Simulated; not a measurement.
# Single-point calculation of NaYC

NaYC (P1, 6 atoms in the cell), computed with DFT PBE, scalar-relativistic, plane waves, PAW, no spin polarisation.

The structure was made by a generator, so it may or may not be a known phase. Figures and captions count atoms from 1; the log counts them from 0 in places.

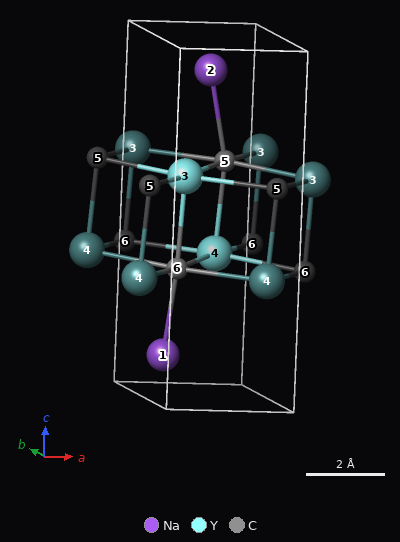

The input geometry (ball-and-stick view of the cell of the calculation, seen slightly off an axis; neighbours outside the cell are drawn fainter; atoms are numbered from 1 in the order of the input). An atom can appear more than once, as a periodic image. Near neighbours in the periodic cell (some may lie outside the picture): Na has 1 C at 2.43 to 2.48 Å; Y has 5 C at 2.42 to 2.57 Å; C has 1 Na at 2.43 to 2.48 Å and 5 Y at 2.42 to 2.57 Å.

Input:
```yaml
crystal:
  lattice:
    - [3.5531641437, 0.0, 0.0]
    - [-0.0040306252, 3.5867925605, 0.0]
    - [-1.0302520939, -0.9716453788, 9.6457382986]
  atoms:
    - { symbol: Na, position: [0.1077106971, 0.358551089, 0.1242811275] }
    - { symbol: Na, position: [0.617537363, 0.8907460103, 0.876937589] }
    - { symbol: "Y", position: [0.2197894622, 0.3409992024, 0.621388293] }
    - { symbol: "Y", position: [0.659615247, 0.7861457468, 0.3774773389] }
    - { symbol: C, position: [0.7382090657, 0.8467010709, 0.6295605068] }
    - { symbol: C, position: [0.1571381649, 0.2768568806, 0.3703551449] }
basis:
  ecutwfc: 420
kpoints:
  mp_grid: { grid: [6, 6, 2] }
hamiltonian:
  xc: pbe
scf:
  occupations: { method: gaussian, width: 0.1 }
  lower_state_search: "off"
output:
  forces: true
  stress: true
  eigenvalues: true
```

Launch command:
```bash
dft run input.yaml --threads 1 --pin off --max-ram 2560MiB --backend cpu --events-out ev --progress --plain --runs-dir out
```

Output:
```
Engine: dft, x86_64-unknown-linux-gnu
Pseudopotentials: kind: paw
Pseudopotential: Na, paw, valence charge 9, recommended cutoff 420 eV (normal), Na.paw
Pseudopotential: Y, paw, valence charge 11, recommended cutoff 420 eV (normal), Y.paw
Pseudopotential: C, paw, valence charge 4, recommended cutoff 420 eV (normal), C.paw
Functional definition: PBE
  parameter kappa = 0.804
  parameter beta = 0.06672455060314922
  exchange = pbe_x(kappa = kappa, mu = beta*pi^2/3)
  correlation = pbe_c(beta = beta)
Crystal: 6 atoms, lattice volume = 122.930 Å³
Basis set: ecut = 420 eV, 2403 PW (Γ), exchange–correlation on 48×48×144 points (8 copies of the dense FFT grid, shifted against one another)
Bands: 30, of which v1, the nominal top of the filled ones, is band 24 counted from 1 (23 counted from 0)
Symmetry: 1 space group operations
Space group: P1 (ITA 1), of the structure as read, at distance tolerance 5.0e-5 Å
k-points: 40 of 72 (time reversal used)
Non-local potential: Na, projectors of the file, l = 0: 3, l = 1: 2, l = 2: 1
Non-local potential: Y, projectors of the file, l = 0: 3, l = 1: 2, l = 2: 2, l = 3: 1
Non-local potential: C, projectors of the file, l = 0: 2, l = 1: 2, l = 2: 1
PAW form: soft (Blöchl's): semilocal exchange-correlation on the pseudo side does not see the compensation charge
PAW one-centre angular grid: Na, 110 points (default); XC on 64 Gauss nodes
PAW one-centre angular grid: Y, 590 points (default); XC on 64 Gauss nodes
PAW one-centre angular grid: C, 110 points (default); XC on 64 Gauss nodes
Initial density: superposition of atomic densities (neutral atoms: chi_scale 0, normalization atom), corrected by the library's trained network
Initial wavefunctions: pseudopotential atomic-orbital guess
Functional: x = pbe(κ = 0.804, μ = 0.2195149727645171), c = pbe(β = 0.06672455060314922)
SCF iter   1: F=—  HF=-11171.135822 eV  |F-HF|=—  |Δ(HF+E_count)|=         —  Δρ=3.32e-3  dr2=8.97e-2  ethr=1.77e-3  ⟨swp⟩=6.2  Hψ=5344  notcnv=0
preconditioner: auto → Kerker (q_TF=auto, 2.333 Å⁻¹)  [metal: Δε(μ)=0.034 eV  Ē_g=5.576 eV  σ=0.100 eV  W_gap=0.19  n_scr=26 (ndim 8)  ℏωp=13.4 eV  f_vac=0.000  D(μ)=2.62/eV (n_scr^D=18)]
SCF iter   2: F=—  HF=-11171.129037 eV  |F-HF|=—  |Δ(HF+E_count)|=   6.79e-3  Δρ=1.91e-3  dr2=3.70e-2  ethr=1.87e-4  ⟨swp⟩=1.0  Hψ=1520  notcnv=0
SCF iter   3: F=—  HF=-11171.125241 eV  |F-HF|=—  |Δ(HF+E_count)|=   3.80e-3  Δρ=1.05e-3  dr2=6.76e-3  ethr=7.70e-5  ⟨swp⟩=1.9  Hψ=1305  notcnv=0
SCF iter   4: F=—  HF=-11171.124582 eV  |F-HF|=—  |Δ(HF+E_count)|=   6.60e-4  Δρ=3.49e-4  dr2=2.08e-4  ethr=1.41e-5  ⟨swp⟩=2.0  Hψ=1427  notcnv=0
SCF iter   5: F=—  HF=-11171.124566 eV  |F-HF|=—  |Δ(HF+E_count)|=   1.57e-5  Δρ=1.61e-4  dr2=7.55e-5  ethr=4.33e-7  ⟨swp⟩=2.0  Hψ=1463  notcnv=0
SCF iter   6: F=—  HF=-11171.124543 eV  |F-HF|=—  |Δ(HF+E_count)|=   2.32e-5  Δρ=5.29e-5  dr2=5.94e-6  ethr=1.57e-7  ⟨swp⟩=2.0  Hψ=1481  notcnv=0
SCF iter   7: F=—  HF=-11171.124544 eV  |F-HF|=—  |Δ(HF+E_count)|=   9.38e-7  Δρ=2.33e-5  dr2=3.15e-6  ethr=1.24e-8  ⟨swp⟩=2.0  Hψ=1436  notcnv=0
SCF iter   8: F=—  HF=-11171.124544 eV  |F-HF|=—  |Δ(HF+E_count)|=   1.82e-7  Δρ=9.49e-6  dr2=3.89e-7  ethr=6.57e-9  ⟨swp⟩=1.1  Hψ=1152  notcnv=0
SCF iter   9: F=-11171.124544 eV  HF=-11171.124544 eV  |F-HF|=3.84e-8  |Δ(HF+E_count)|=   4.91e-8  Δρ=4.00e-6  dr2=5.12e-8  ethr=2.08e-10  ⟨swp⟩=8.9  Hψ=4748  notcnv=0
SCF 1 converged in 9 iterations: F = -11171.124544 eV  dr2 = 5.12e-8
  greatest PAW one-centre occupation: 0.999 electrons in one spin orbital (limit 2), on the Na atom at site 0 (counted from 0), in its partial waves of l = 0
```

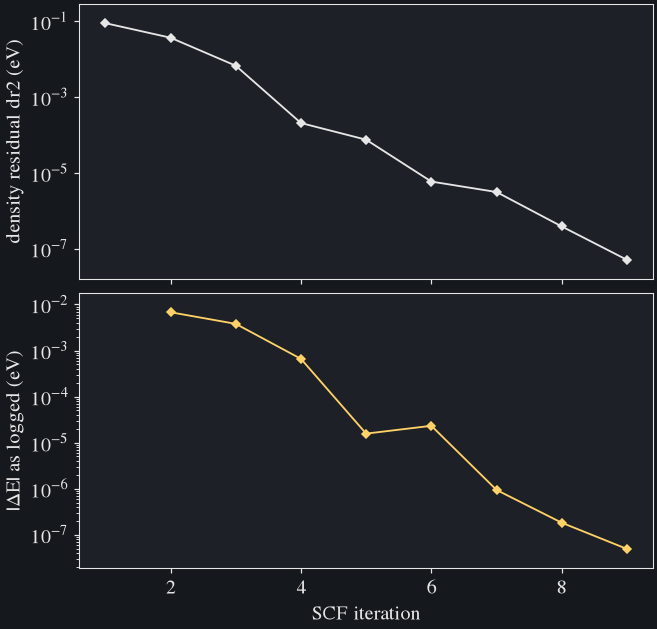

Convergence of the self-consistent field: density residual dr2 and size of the energy change against the SCF iteration. The residual falls at every step.

```
SCF converged after 9 iterations
Free energy (F): -11171.124544 eV
Harris-Foulkes:  -11171.124544 eV  (|F-HF|=3.84e-8)
Internal energy: -11171.108279 eV  (E = F + TS)
E sigma→0 (E₀):  -11171.116411 eV
Entropy (-TS):   -0.016264 eV (-2.711 meV/atom)
Fermi energy:    6.864517 eV
--- Per-component energies (eV) ---
  E_band       = -631.608759
  E_kinetic    = 1026.057697
  E_local      = -4328.124318  (includes V_loc(G=0)·N_el)
  E_nonlocal   = 384.343983
  E_hartree    = 1550.852256
  E_xc         = -521.554891
  E_vxc        = -618.534993  (∫ρ·V_xc dr)
  E_paw        = -6373.716169  (= ΣΔE_a)
  E_vpaw       = -197.054033  (= ΣTr[D̂ρ^β])
  E_aug_tail   = -0.000053  (compensation charges beyond the density's cutoff)
  E_ewald      = -2908.966783
  E_smearing   = -0.016264  (= −TS)
  E_closure    = 0.000000  (closes the sum)
  Σ components = -11171.124544   (vs F -11171.124544, Δ=0.00e0)
--- Forces (eV/Å), atoms counted from 1 ---
  atom   1  Na     0.03355603    -0.13053499    -0.15994539
  atom   2  Na     0.17069541    -0.04876417     0.06437753
  atom   3  Y      0.01168560     0.07505725    -0.02167749
  atom   4  Y     -0.02539013     0.07415819     0.06109498
  atom   5  C     -0.17896803    -0.02479691     0.06388164
  atom   6  C     -0.01157850     0.05488132    -0.00771963
  max |Σ_I F_I| component: 1.17e-5 eV/Å
--- Stress (GPa, compression-positive) ---
        1.658034       0.246287       1.326769
        0.246287       1.027806       1.349714
        1.326769       1.349714       5.398139
  P = ⅓ Tr σ = 2.6947 GPa (26.947 kbar)
--- Band table (eV; the first three rows and the last of 40) ---
  k-point 0: bands = ["-45.5439", "-45.4739", "-34.0015", "-33.9218", "-17.5097", "-17.4852", "-17.4306", "-17.4172", "-17.4037", "-17.3378", "-14.4443", "-14.0645", "-13.9239", "-13.9102", "-13.7436", "-13.7336", "-2.2052", "-1.6912", "4.0705", "5.0692", "6.2643", "7.5163", "7.7796", "7.8849", "8.0060", "8.0927", "9.2034", "9.4021", "10.1754", "10.6393"]
  k-point 1: bands = ["-45.5439", "-45.4739", "-34.0015", "-33.9218", "-17.5097", "-17.4852", "-17.4306", "-17.4173", "-17.4037", "-17.3378", "-14.4441", "-14.0648", "-13.9239", "-13.9102", "-13.7436", "-13.7336", "-2.1983", "-1.6963", "3.7934", "5.5822", "6.7350", "7.5177", "7.5517", "7.7847", "7.8900", "8.0104", "8.0936", "9.2115", "10.6168", "10.7180"]
  k-point 2: bands = ["-45.5436", "-45.4737", "-33.9904", "-33.9204", "-17.5131", "-17.4893", "-17.4347", "-17.4178", "-17.4033", "-17.3390", "-14.4314", "-14.1638", "-13.9296", "-13.8853", "-13.8391", "-13.7319", "-1.8912", "-1.4343", "4.3409", "5.0721", "6.0256", "6.4151", "6.8778", "7.2431", "7.3068", "9.0314", "9.0741", "10.1453", "10.2709", "10.8517"]
  k-point 39: bands = ["-45.5414", "-45.4715", "-33.9197", "-33.8994", "-17.5317", "-17.5126", "-17.4528", "-17.4403", "-17.4079", "-17.3391", "-14.2957", "-14.2860", "-14.1832", "-14.1654", "-14.0095", "-14.0034", "-1.4268", "-1.4104", "6.2302", "6.2502", "6.6370", "6.6907", "6.7123", "6.7305", "7.9341", "8.0046", "9.2573", "9.7153", "10.0630", "10.3043"]
```

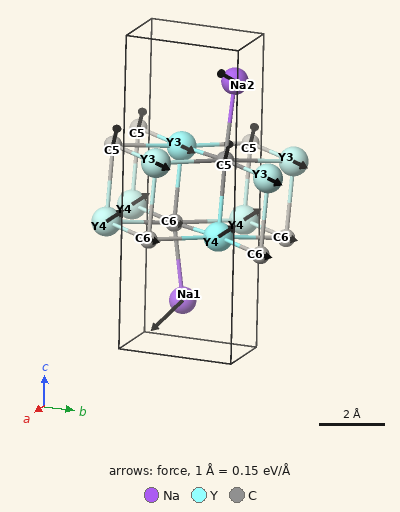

Forces on the atoms as black arrows (ball-and-stick view of the cell of the calculation, seen slightly off an axis; neighbours outside the cell are drawn fainter; atoms are numbered from 1 in the order of the input). The largest act on Na1 (0.21 eV/Å); C5 (0.19 eV/Å); Na2 (0.19 eV/Å); Y4 (0.10 eV/Å), among others. The geometry is not a stationary point of this energy.

Results in brief:

- outcome: converged
- space group (tolerance 0.01 Å): P1 (1)
- electrons treated: 48
- free energy: −11171.1245 eV
- Fermi energy: 6.865 eV
- gap on the k-point mesh: none (metallic)
- pressure: 2.69 GPa
- largest force (length of the vector): 0.209 eV/Å
- hardware: 1 thread of Intel Xeon (Sapphire Rapids), 16 GiB of memory available, shared host
- wall time: 6 s
- peak memory: 0.44 GiB
